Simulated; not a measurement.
# Geometry relaxation, with input and output: AlH₂F₃

System: AlH₂F₃.
Method: RKS PBE-D4/def2-SVP.

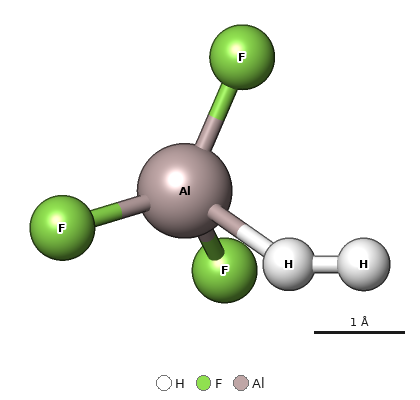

Fig. 1: The structure as given in the input (ball-and-stick view, seen at a tilt). Sticks mark near contacts. Bond lengths as drawn: Al–F 1.64 Å, Al–H 1.84 Å and H–H 0.85 Å.

**Key numbers**

- outcome: converged
- total energy: −14765.1478 eV
- mean-field energy: −14765.0706 eV
- dispersion energy: −0.0772 eV
- SCF solution under orbital rotations: stable
- largest force (length of the vector) at the end: 0.035 eV/Å
- dipole moment: 1.74 D
- hardware: 4 threads of Intel Xeon @ 2.50GHz, 15 GiB of memory available, shared host
- wall time: 3.1 s (CPU time 10 s)
- peak memory: 0.15 GiB

**Input**
```yaml
crystal:
  periodic: [false, false, false]
  atoms:
    - {symbol: H, position_ang: [0.434200, 0.393500, -1.045900]}
    - {symbol: H, position_ang: [0.201300, 0.287100, -1.852700]}
    - {symbol: F, position_ang: [0.413500, -1.672200, 0.475700]}
    - {symbol: Al, position_ang: [-0.126600, -0.136000, 0.625300]}
    - {symbol: F, position_ang: [0.782000, 0.939600, 1.460700]}
    - {symbol: F, position_ang: [-1.704400, 0.187900, 0.336900]}
basis:
  gaussian: {orbitals: def2-SVP}
hamiltonian: {xc: pbe, dispersion: d4}
relax: {f_tol: 0.03, max_steps: 250}
```

Launched with:
```bash
dft run in.yaml --threads 4 --pin off --events-out ev --progress --plain --max-ram 9574MiB
```

**The program's output**
```
Functional definition: PBE
  name "PBE"
  cite "Perdew, Burke & Ernzerhof, Phys. Rev. Lett. 77, 3865 (1996) doi:10.1103/PhysRevLett.77.3865"
  parent pbe
  parameter kappa = 0.804
  parameter beta = 0.06672455060314922
  exchange = pbe_x(kappa = kappa, mu = beta*pi^2/3)
  correlation = pbe_c(beta = beta)
753 factors; their error is unknown
mean field evaluation 1: about -14758.8731 eV, gradient 6.1e1 eV
mean field evaluation 2: about -14737.2893 eV, gradient 1.3e2 eV
mean field evaluation 4: about -14764.6215 eV, gradient 4.4e0 eV
mean field evaluation 8: about -14764.6557 eV, gradient 5.5e-2 eV
mean field -14764.61082277 eV, -542.5894399243 hartree, gradient 5.4e-5 eV, S^2 0.000000; 0 other end points of the search recorded, 0 dependent functions left out
the calculation of the forces begins
reference -14764.61086273 eV, -542.5894413927 hartree; 21, 21 occupied and 49, 49 virtual orbitals, 753 factors
relax step   1: F+E_penalty+E_count = -14764.68553929 eV  Δ(F+E_penalty+E_count) = +0.000e0 eV  max|allowed force component| = 2.502e0 eV/Å  Δτ_max = 0.0000 Å  (22 SCF iters, accepted)
these checks for a lower state are left out or cut short: starts, cluster_reference, orbital_swaps, neighbouring_geometries, increment
753 factors; their error is unknown
mean field evaluation 16: about -14764.7302 eV, gradient 9.4e0 eV
mean field -14764.91646684 eV, -542.6006721366 hartree, gradient 1.6e-5 eV, S^2 0.000000; 0 other end points of the search recorded, 0 dependent functions left out
the calculation of the forces begins
reference -14764.91650629 eV, -542.6006735863 hartree; 21, 21 occupied and 49, 49 virtual orbitals, 753 factors
relax step   2: F+E_penalty+E_count = -14764.99033441 eV  Δ(F+E_penalty+E_count) = -3.048e-1 eV  max|allowed force component| = 4.999e-1 eV/Å  Δτ_max = 0.1945 Å  (32 SCF iters, accepted)
these checks for a lower state are left out or cut short: starts, cluster_reference, orbital_swaps, neighbouring_geometries, increment
753 factors; their error is unknown
mean field -14765.01284597 eV, -542.6042140042 hartree, gradient 1.8e-5 eV, S^2 0.000000; 0 other end points of the search recorded, 0 dependent functions left out
the calculation of the forces begins
reference -14765.01288502 eV, -542.6042154391 hartree; 21, 21 occupied and 49, 49 virtual orbitals, 753 factors
relax step   3: F+E_penalty+E_count = -14765.09010980 eV  Δ(F+E_penalty+E_count) = -9.978e-2 eV  max|allowed force component| = 7.606e-1 eV/Å  Δτ_max = 0.1947 Å  (25 SCF iters, accepted)
these checks for a lower state are left out or cut short: starts, cluster_reference, orbital_swaps, neighbouring_geometries, increment
753 factors; their error is unknown
mean field evaluation 32: about -14765.0515 eV, gradient 9.6e-2 eV
mean field -14765.00907642 eV, -542.6040754760 hartree, gradient 1.3e-5 eV, S^2 0.000000; 0 other end points of the search recorded, 0 dependent functions left out
the calculation of the forces begins
reference -14765.00911526 eV, -542.6040769032 hartree; 21, 21 occupied and 49, 49 virtual orbitals, 753 factors
relax step   4: F+E_penalty+E_count = -14765.08856276 eV  Δ(F+E_penalty+E_count) = +1.547e-3 eV  max|allowed force component| = 1.034e0 eV/Å  Δτ_max = 0.1950 Å  (25 SCF iters, rejected (line search))
these checks for a lower state are left out or cut short: starts, cluster_reference, orbital_swaps, neighbouring_geometries, increment
753 factors; their error is unknown
mean field -14765.05666022 eV, -542.6058241483 hartree, gradient 1.2e-5 eV, S^2 0.000000; 0 other end points of the search recorded, 0 dependent functions left out
the calculation of the forces begins
reference -14765.05669920 eV, -542.6058255807 hartree; 21, 21 occupied and 49, 49 virtual orbitals, 753 factors
relax step   5: F+E_penalty+E_count = -14765.13429060 eV  Δ(F+E_penalty+E_count) = -4.418e-2 eV  max|allowed force component| = 2.506e-1 eV/Å  Δτ_max = 0.0950 Å  (26 SCF iters, accepted)
these checks for a lower state are left out or cut short: starts, cluster_reference, orbital_swaps, neighbouring_geometries, increment
753 factors; their error is unknown
mean field -14765.07056924 eV, -542.6063352953 hartree, gradient 1.1e-5 eV, S^2 0.000000; 0 other end points of the search recorded, 0 dependent functions left out
the calculation of the forces begins
reference -14765.07060822 eV, -542.6063367277 hartree; 21, 21 occupied and 49, 49 virtual orbitals, 753 factors
relax step   6: F+E_penalty+E_count = -14765.14772218 eV  Δ(F+E_penalty+E_count) = -1.343e-2 eV  max|allowed force component| = 2.755e-2 eV/Å  Δτ_max = 0.0999 Å  (25 SCF iters, accepted)
753 factors; their error is unknown
mean field evaluation 64: about -14765.0706 eV, gradient 3.3e-3 eV
```

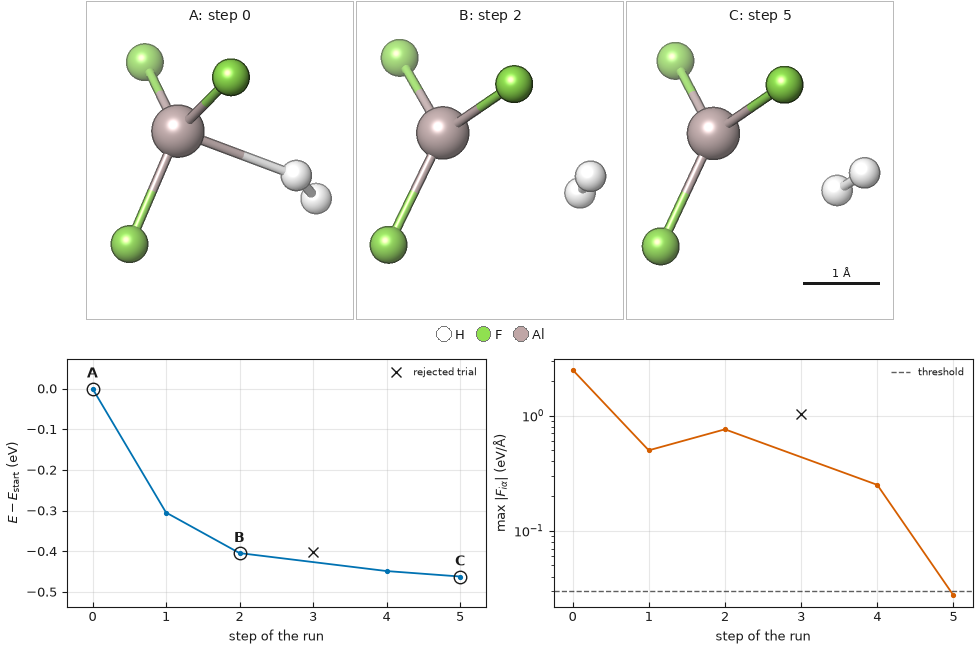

Fig. 2: Frames of the relaxation (ball-and-stick view, seen at a tilt) above the curves, on which the letters mark them (the first geometry is step 0 here and step 1 in the log).

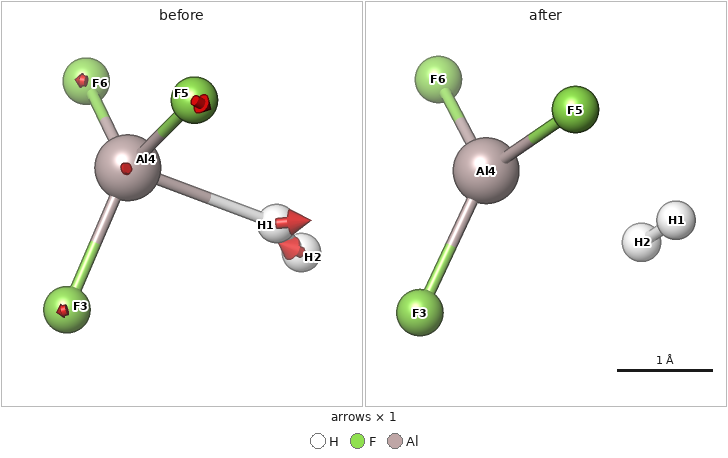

Fig. 3: Before (left) and after (right) the relaxation, at one scale (ball-and-stick view, seen at a tilt). The red arrows give the displacements, at true length. Over 5 geometry steps the energy falls by 0.462 eV. Largest force component: 2.5 eV/Å at the start, 0.028 eV/Å at the end. The line search rejected the trial step at point 3 (counted from 0) and went back. The atom that moves furthest after the best rigid fit is H1 (0.39 Å). Largest moves by element: H 0.39 Å, F 0.26 Å, Al 0.10 Å. Distances before and after: H1–Al4 1.841 → 2.149 Å, H1–H2 0.846 → 0.778 Å, Al4–F5 1.637 → 1.667 Å, Al4–F6 1.636 → 1.663 Å. (Atoms are counted from 1 in the order of the input.)

```
mean field -14765.07056924 eV, -542.6063352953 hartree, gradient 1.1e-5 eV, S^2 0.000000; 1 other end points of the search recorded, 0 dependent functions left out
the calculation of the forces begins
reference -14765.07060822 eV, -542.6063367277 hartree; 21, 21 occupied and 49, 49 virtual orbitals, 753 factors
Total energy: -14765.14776116 eV, -542.6091720460 hartree
Atom 0 at     0.681884     0.665544    -1.167147 Å, force    -0.009273     0.002096     0.017934 eV/Å
Atom 1 at     0.158165     0.213705    -1.523095 Å, force     0.000001    -0.004797     0.012624 eV/Å
Atom 2 at     0.340946    -1.773201     0.507109 Å, force    -0.011207    -0.008474    -0.015575 eV/Å
Atom 3 at    -0.192679    -0.201434     0.594358 Å, force     0.014353     0.016505     0.027547 eV/Å
Atom 4 at     0.821169     0.971676     1.206892 Å, force    -0.001565     0.002279    -0.025031 eV/Å
Atom 5 at    -1.809485     0.123610     0.381883 Å, force     0.007692    -0.007609    -0.017499 eV/Å
Dipole moment:     0.098916     0.106673    -0.331249 e Å
```

**Trajectory as extended XYZ (Å, eV, eV/Å), 6 frames, from step=1 to step=6**
```
6
Properties=species:S:1:pos:R:3:forces:R:3 step=1 energy=-14764.68554
H     0.4342    0.3935   -1.0459    0.0639   0.2071  -2.5016
H     0.2013    0.2871   -1.8527    0.3763   0.1455   1.9517
F     0.4135   -1.6722    0.4757    0.3503  -0.8919  -0.1065
Al   -0.1266   -0.1360    0.6253   -0.4374  -0.3302   0.5085
F     0.7820    0.9396    1.4607    0.5499   0.6611   0.2742
F    -1.7044    0.1879    0.3369   -0.9031   0.2084  -0.1264
6
Properties=species:S:1:pos:R:3:forces:R:3 step=2 energy=-14764.99033
H     0.5607    0.4790   -1.0738    0.4999   0.3892  -0.0935
H     0.2426    0.3198   -1.7508   -0.2828  -0.1907   0.0070
F     0.3745   -1.7273    0.4844    0.1095  -0.4334   0.0439
Al   -0.1988   -0.1922    0.6607    0.2043   0.2741   0.1048
F     0.8150    0.9844    1.2743   -0.1065  -0.1026  -0.0834
F    -1.7939    0.1363    0.4051   -0.4244   0.0634   0.0213
6
Properties=species:S:1:pos:R:3:forces:R:3 step=3 energy=-14765.09011
H     0.7000    0.6028   -1.1303   -0.3511  -0.1333  -0.6153
H     0.2078    0.2999   -1.6879    0.3758   0.1786   0.7606
F     0.3380   -1.7742    0.5470   -0.0304   0.0520  -0.1028
Al   -0.2106   -0.2039    0.5911    0.0695   0.0469   0.3232
F     0.8068    0.9749    1.2120   -0.1378  -0.1522  -0.2428
F    -1.8420    0.1004    0.4681    0.0740   0.0081  -0.1227
6
Properties=species:S:1:pos:R:3:forces:R:3 step=4 energy=-14765.08856 accepted=F
H     0.7528    0.7066   -1.1360   -1.0341  -0.8000  -0.4911
H     0.1741    0.2412   -1.5050    0.9142   0.7050   0.4749
F     0.3250   -1.7997    0.5263   -0.0956   0.0958   0.0270
Al   -0.2294   -0.2307    0.5988    0.3761   0.3966  -0.0423
F     0.8318    0.9846    1.0896   -0.3138  -0.3412   0.0091
F    -1.8543    0.0979    0.4263    0.1534  -0.0563   0.0225
6
Properties=species:S:1:pos:R:3:forces:R:3 step=5 energy=-14765.13429
H     0.6972    0.6343   -1.1287   -0.0799  -0.0029  -0.1673
H     0.1886    0.2699   -1.5999    0.0758   0.0167   0.2506
F     0.3385   -1.7782    0.5290   -0.0256  -0.0274  -0.0298
Al   -0.2107   -0.2119    0.5993    0.1375   0.1573   0.0877
F     0.8190    0.9775    1.1730   -0.1223  -0.1335  -0.0982
F    -1.8327    0.1083    0.4272    0.0145  -0.0102  -0.0430
6
Properties=species:S:1:pos:R:3:forces:R:3 step=6 energy=-14765.14772
H     0.6819    0.6655   -1.1671   -0.0093   0.0021   0.0179
H     0.1582    0.2137   -1.5231    0.0000  -0.0048   0.0126
F     0.3409   -1.7732    0.5071   -0.0112  -0.0085  -0.0156
Al   -0.1927   -0.2014    0.5944    0.0144   0.0165   0.0275
F     0.8212    0.9717    1.2069   -0.0016   0.0023  -0.0250
F    -1.8095    0.1236    0.3819    0.0077  -0.0076  -0.0175
```
